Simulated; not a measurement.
# GaH₈NO₂Si₂: a spread of methods and bases, part 2 of 2

Gaussian basis; the settings change from run to run.

## (7) PBE-QIDH/STO-3G

Contents of in.yaml:

```yaml
crystal:
  periodic: [false, false, false]
  atoms:
    - {symbol: N, position_ang: [-0.860220, -2.087397, 2.067782]}
    - {symbol: Ga, position_ang: [-0.324743, -0.865355, 0.868460]}
    - {symbol: O, position_ang: [0.266888, -1.369764, -0.722889]}
    - {symbol: Si, position_ang: [0.859395, -0.709736, -2.091756]}
    - {symbol: O, position_ang: [-0.459402, 0.863546, 1.228187]}
    - {symbol: Si, position_ang: [-0.280053, 2.303473, 0.483276]}
    - {symbol: H, position_ang: [-0.631007, -3.060158, 1.959628]}
    - {symbol: H, position_ang: [-1.038324, -1.836070, 3.024660]}
    - {symbol: H, position_ang: [-0.242971, -0.326001, -3.014666]}
    - {symbol: H, position_ang: [1.667785, 0.507622, -1.797069]}
    - {symbol: H, position_ang: [1.728901, -1.707953, -2.767203]}
    - {symbol: H, position_ang: [-1.137358, 3.306393, 1.167186]}
    - {symbol: H, position_ang: [1.135839, 2.757730, 0.543558]}
    - {symbol: H, position_ang: [-0.684729, 2.223680, -0.949153]}
basis:
  gaussian: {orbitals: STO-3G}
hamiltonian: {xc: {name: PBE-QIDH}}
output: {forces: true}
```

Run with:

```console
$ dft run in.yaml --threads 4 --pin off --events-out ev --progress --plain --max-ram 11315MiB
```

The program printed (excerpt; [...] marks lines left out):

```text
Functional definition: PBE-QIDH
  name "PBE-QIDH"
  cite "Brémond, Sancho-García, Pérez-Jiménez & Adamo, J. Chem. Phys. 141, 031101 (2014) doi:10.1063/1.4890314"
  cite "Perdew, Burke & Ernzerhof, Phys. Rev. Lett. 77, 3865 (1996) doi:10.1103/PhysRevLett.77.3865"
[...]
707 factors; integrals over basis functions are off by at most 7.5e-5 eV
[...]
mean field -72936.96006240 eV, -2680.3838438459 hartree, gradient 5.4e-6 eV, S^2 0.000000; 0 other end points of the search recorded, 0 dependent functions left out
22 core orbitals not correlated: weight in the atoms' cores, before any rotation towards them, 1.000 or more for the frozen orbitals, at most 0.000 for the correlated occupied ones
reference -72936.96007176 eV, -2680.3838441900 hartree; 23, 23 occupied and 14, 14 virtual orbitals, 707 factors
second order -9.43196159 eV of doubles, -0.00000000 eV of singles
[...]
Atom 4 at    -0.459402     0.863546     1.228187 Å, force     0.062732    -4.842310    -0.048513 eV/Å
Atom 5 at    -0.280053     2.303473     0.483276 Å, force     0.257475     1.464635    -1.268280 eV/Å
Atom 6 at    -0.631007    -3.060158     1.959628 Å, force     0.224708    -1.220813     0.090366 eV/Å
Atom 7 at    -1.038324    -1.836070     3.024660 Å, force    -0.213859     0.082549     1.223325 eV/Å
Atom 8 at    -0.242971    -0.326001    -3.014666 Å, force     0.913898    -0.311862     0.688740 eV/Å
Atom 9 at     1.667785     0.507622    -1.797069 Å, force    -0.614743    -0.983821    -0.393293 eV/Å
Atom 10 at     1.728901    -1.707953    -2.767203 Å, force    -0.729404     0.800741     0.556231 eV/Å
Atom 11 at    -1.137358     3.306393     1.167186 Å, force     0.710338    -0.825573    -0.540199 eV/Å
Atom 12 at     1.135839     2.757730     0.543558 Å, force    -1.148628    -0.311360    -0.048847 eV/Å
Atom 13 at    -0.684729     2.223680    -0.949153 Å, force     0.346535     0.224623     1.149913 eV/Å
Dipole moment:     0.058367    -0.078234     0.111970 e Å
```

It took 6.5 s on 4 threads of Intel Xeon at 2.50GHz, shared host.

Largest force 7.226 eV/Å, dipole 0.71 D.

## (8) SVWN5/x2c-TZVPPall

Options: high accuracy, the search for lower states set to full.

in.yaml: that of step 7 with these lines changed.

```diff
@@ -18,4 +18,5 @@
 basis:
-  gaussian: {orbitals: STO-3G}
-hamiltonian: {xc: {name: PBE-QIDH}}
-output: {forces: true}
+  gaussian: {orbitals: x2c-TZVPPall}
+hamiltonian: {xc: {name: SVWN5}}
+accuracy: high
+scf: {lower_state_search: full}
```

Same command.

The program printed:

```text
Functional definition: SVWN5
  name "SVWN5"
  cite "Dirac, Proc. Camb. Phil. Soc. 26, 376 (1930) doi:10.1017/S0305004100016108"
  cite "Slater, Phys. Rev. 81, 385 (1951) doi:10.1103/PhysRev.81.385"
  cite "Vosko, Wilk & Nusair, Can. J. Phys. 58, 1200 (1980) doi:10.1139/p80-159"
  exchange = slater_x
  correlation = vwn5_c
5926 factors; integrals over basis functions are off by at most 1.1e-7 eV
mean field evaluation 1: about -74192.9527 eV, gradient 1.2e2 eV
mean field evaluation 2: about -74192.9459 eV, gradient 1.2e2 eV
mean field evaluation 4: about -74215.6033 eV, gradient 3.1e1 eV
mean field evaluation 8: about -74217.7519 eV, gradient 6.5e-1 eV
mean field evaluation 16: about -74217.7506 eV, gradient 1.2e-3 eV
mean field evaluation 32: about -74167.1598 eV, gradient 1.1e2 eV
mean field -74217.75057869 eV, -2727.4520271687 hartree, gradient 4.0e-8 eV, S^2 0.000000; 0 other end points of the search recorded, 0 dependent functions left out
reference -74217.75058375 eV, -2727.4520273547 hartree; 45, 45 occupied and 292, 292 virtual orbitals, 5926 factors
Total energy: -74217.75058375 eV, -2727.4520273547 hartree
Relativity: scalar
```

Run time: 59 s. Hardware: 4 threads of Intel Xeon at 2.50GHz, shared host; peak memory 3.2 GiB.

## (9) B97/aug-cc-pVDZ

Set apart from the defaults: unrestricted orbitals, atoms shaken by 0.03 Å.

Contents of in.yaml:

```yaml
crystal:
  periodic: [false, false, false]
  atoms:
    - {symbol: N, position_ang: [-0.835869, -2.047513, 2.094227]}
    - {symbol: Ga, position_ang: [-0.318764, -0.847338, 0.940996]}
    - {symbol: O, position_ang: [0.276512, -1.407440, -0.707411]}
    - {symbol: Si, position_ang: [0.820968, -0.621323, -2.129905]}
    - {symbol: O, position_ang: [-0.459562, 0.844846, 1.250686]}
    - {symbol: Si, position_ang: [-0.312373, 2.276105, 0.434212]}
    - {symbol: H, position_ang: [-0.637616, -3.067859, 1.992243]}
    - {symbol: H, position_ang: [-1.031682, -1.819871, 3.046781]}
    - {symbol: H, position_ang: [-0.225049, -0.286616, -3.011608]}
    - {symbol: H, position_ang: [1.653200, 0.517964, -1.849538]}
    - {symbol: H, position_ang: [1.729395, -1.711204, -2.730984]}
    - {symbol: H, position_ang: [-1.175673, 3.303615, 1.199815]}
    - {symbol: H, position_ang: [1.044176, 2.763309, 0.516613]}
    - {symbol: H, position_ang: [-0.708635, 2.227860, -0.962253]}
basis:
  gaussian: {orbitals: aug-cc-pVDZ}
magnetization: {spin_polarized: true, initial_magnetization: 0}
hamiltonian: {xc: {name: B97}}
output: {forces: true}
```

Same command.

The program printed (excerpt; [...] marks lines left out):

```text
Functional definition: B97
  name "B97"
  cite "Becke, J. Chem. Phys. 107, 8554 (1997) doi:10.1063/1.475007"
[...]
      + integral(e_c_pw_opposite_spin*poly(b97_u_opposite, cos0, cos1, cos2))
2302 factors; integrals over basis functions are off by at most 8.8e-4 eV
[...]
mean field -73844.00389766 eV, -2713.7170899753 hartree, gradient 9.8e-6 eV, S^2 0.000000; 0 other end points of the search recorded, 0 dependent functions left out
[...]
reference -73844.00396169 eV, -2713.7170923284 hartree; 45, 45 occupied and 186, 186 virtual orbitals, 2302 factors
Total energy: -73844.00396169 eV, -2713.7170923284 hartree
Atom 0 at    -0.835869    -2.047513     2.094227 Å, force    -0.190198    -2.907357     0.789657 eV/Å
Atom 1 at    -0.318764    -0.847338     0.940996 Å, force     0.933209    -0.735778    -2.497983 eV/Å
[...]
Atom 4 at    -0.459562     0.844846     1.250686 Å, force    -0.274716     1.083972     0.675501 eV/Å
Atom 5 at    -0.312373     2.276105     0.434212 Å, force    -0.903071     1.373454     1.092819 eV/Å
Atom 6 at    -0.637616    -3.067859     1.992243 Å, force    -0.236818     1.350900     0.032323 eV/Å
Atom 7 at    -1.031682    -1.819871     3.046781 Å, force    -0.159078     0.164431     0.612506 eV/Å
Atom 8 at    -0.225049    -0.286616    -3.011608 Å, force    -1.414502     0.470638    -1.073161 eV/Å
Atom 9 at     1.653200     0.517964    -1.849538 Å, force     0.549692     1.049804     0.274949 eV/Å
Atom 10 at     1.729395    -1.711204    -2.730984 Å, force    -0.416528     0.606694    -0.019777 eV/Å
Atom 11 at    -1.175673     3.303615     1.199815 Å, force     0.289835    -0.500613    -0.492309 eV/Å
Atom 12 at     1.044176     2.763309     0.516613 Å, force     1.048138     0.254794    -0.029115 eV/Å
Atom 13 at    -0.708635     2.227860    -0.962253 Å, force    -0.325758    -0.180385    -0.808989 eV/Å
Dipole moment:    -0.054443    -0.135164     0.262954 e Å
```

Run time: 58 s. Hardware: 4 threads of Intel Xeon at 2.50GHz, shared host; peak memory 1.5 GiB.

Largest force 3.276 eV/Å, dipole 1.44 D, ⟨S²⟩ 0.000.

## (10) revPBE/ANO-RCC-VTZP

Options: D3(BJ) dispersion.

Contents of in.yaml:

```yaml
crystal:
  periodic: [false, false, false]
  atoms:
    - {symbol: N, position_ang: [-0.860220, -2.087397, 2.067782]}
    - {symbol: Ga, position_ang: [-0.324743, -0.865355, 0.868460]}
    - {symbol: O, position_ang: [0.266888, -1.369764, -0.722889]}
    - {symbol: Si, position_ang: [0.859395, -0.709736, -2.091756]}
    - {symbol: O, position_ang: [-0.459402, 0.863546, 1.228187]}
    - {symbol: Si, position_ang: [-0.280053, 2.303473, 0.483276]}
    - {symbol: H, position_ang: [-0.631007, -3.060158, 1.959628]}
    - {symbol: H, position_ang: [-1.038324, -1.836070, 3.024660]}
    - {symbol: H, position_ang: [-0.242971, -0.326001, -3.014666]}
    - {symbol: H, position_ang: [1.667785, 0.507622, -1.797069]}
    - {symbol: H, position_ang: [1.728901, -1.707953, -2.767203]}
    - {symbol: H, position_ang: [-1.137358, 3.306393, 1.167186]}
    - {symbol: H, position_ang: [1.135839, 2.757730, 0.543558]}
    - {symbol: H, position_ang: [-0.684729, 2.223680, -0.949153]}
basis:
  gaussian: {orbitals: ANO-RCC-VTZP}
hamiltonian: {xc: {name: revPBE}, dispersion: d3bj}
output: {forces: true}
```

Same command.

The program printed (excerpt; [...] marks lines left out):

```text
Functional definition: revPBE
  name "revPBE"
  cite "Zhang & Yang, Phys. Rev. Lett. 80, 890 (1998) doi:10.1103/PhysRevLett.80.890"
  cite "Perdew, Burke & Ernzerhof, Phys. Rev. Lett. 77, 3865 (1996) doi:10.1103/PhysRevLett.77.3865"
[...]
2259 factors; their error is unknown
[...]
mean field -74401.49938643 eV, -2734.2046713038 hartree, gradient 2.0e-5 eV, S^2 0.000000; 0 other end points of the search recorded, 0 dependent functions left out
[...]
reference -74401.49948682 eV, -2734.2046749931 hartree; 45, 45 occupied and 268, 268 virtual orbitals, 2259 factors
Total energy: -74402.21864947 eV, -2734.2311037329 hartree
Relativity: scalar
Atom 0 at    -0.860220    -2.087397     2.067782 Å, force    -0.184950     0.032235    -0.108136 eV/Å
Atom 1 at    -0.324743    -0.865355     0.868460 Å, force     0.020284    -0.106232     0.128474 eV/Å
[...]
Atom 4 at    -0.459402     0.863546     1.228187 Å, force    -0.175056    -0.316550     0.600761 eV/Å
Atom 5 at    -0.280053     2.303473     0.483276 Å, force     0.097059     0.616863    -0.403575 eV/Å
Atom 6 at    -0.631007    -3.060158     1.959628 Å, force     0.112868    -0.325375    -0.057731 eV/Å
Atom 7 at    -1.038324    -1.836070     3.024660 Å, force    -0.033484     0.117065     0.327492 eV/Å
Atom 8 at    -0.242971    -0.326001    -3.014666 Å, force    -0.132321     0.042519    -0.113115 eV/Å
Atom 9 at     1.667785     0.507622    -1.797069 Å, force     0.095413     0.137123     0.023119 eV/Å
Atom 10 at     1.728901    -1.707953    -2.767203 Å, force     0.098618    -0.131803    -0.069449 eV/Å
Atom 11 at    -1.137358     3.306393     1.167186 Å, force    -0.106284     0.108662     0.094381 eV/Å
Atom 12 at     1.135839     2.757730     0.543558 Å, force     0.168706     0.056584     0.010881 eV/Å
Atom 13 at    -0.684729     2.223680    -0.949153 Å, force    -0.046222     0.001627    -0.162746 eV/Å
Dipole moment:    -0.023588    -0.293677     0.327933 e Å
```

It took 38 s on 4 threads of Intel Xeon at 2.50GHz, shared host; peak memory 0.9 GiB.

Largest force 0.744 eV/Å, dipole 2.12 D.

## (11) All runs side by side

| level | charge | multiplicity | geometry | functions | energy (eV) | time |
| --- | --- | --- | --- | --- | --- | --- |
| r2SCANh/def2-SVP | -1 | 2 | shaken | 150 | -73824.175 | 24 s |
| BHLYP/def2-SVP | 0 | 1 | relaxed | 150 | -73832.029 | 8.1 s |
| B3LYP5/def2-SVPD | 0 | 1 | relaxed | 216 | -73829.359 | 19 s |
| wB97/x2c-TZVPPall | 0 | 1 | shaken | 337 | -74410.653 | 2 min |
| RPA/def2-SVPD | 0 | 3 | relaxed, point charge | 216 | -73755.692 | 1.7 min |
| PBE-QIDH/STO-3G | 0 | 1 | relaxed | 59 | -72940.104 | 6.5 s |
| SVWN5/x2c-TZVPPall | 0 | 1 | relaxed | 337 | -74217.751 | 59 s |
| B97/aug-cc-pVDZ | 0 | 1 | shaken | 231 | -73844.004 | 58 s |
| revPBE/ANO-RCC-VTZP | 0 | 1 | relaxed | 313 | -74402.219 | 38 s |

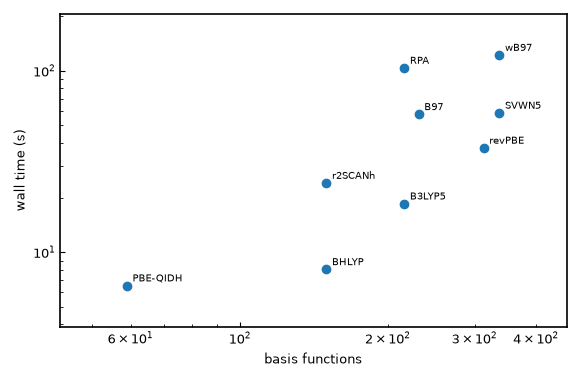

Wall time against the number of basis functions (shared host).

## (12) Outcome

This closing draws on all 2 parts.

```
                                         quantity                     value
                                             runs                         9
                                         quickest    PBE-QIDH/STO-3G, 6.5 s
                                          slowest  wB97/x2c-TZVPPall, 2 min
spread of total energies, same state and geometry                 1462.1 eV
                  dipole, same state and geometry            0.71 to 2.12 D
```

In words: wB97/x2c-TZVPPall took 19 times as long as PBE-QIDH/STO-3G. The jobs differ in tasks and options as well as level. Total energies at one charge and spin differ by 1462 eV between levels, so only differences within one level mean anything. Some of these runs are scalar-relativistic and others not, which shifts the totals of all-electron atoms past neon by several eV an atom and more; core potentials, where a basis has them, take the core out of the total altogether. At the PBE0-D4/def2-TZVP geometry and in the same state, the sound runs without point charges leave forces up to 7.23 eV/Å (PBE-QIDH/STO-3G). At that geometry and state the dipole changes by 197 % between the lowest and highest value.
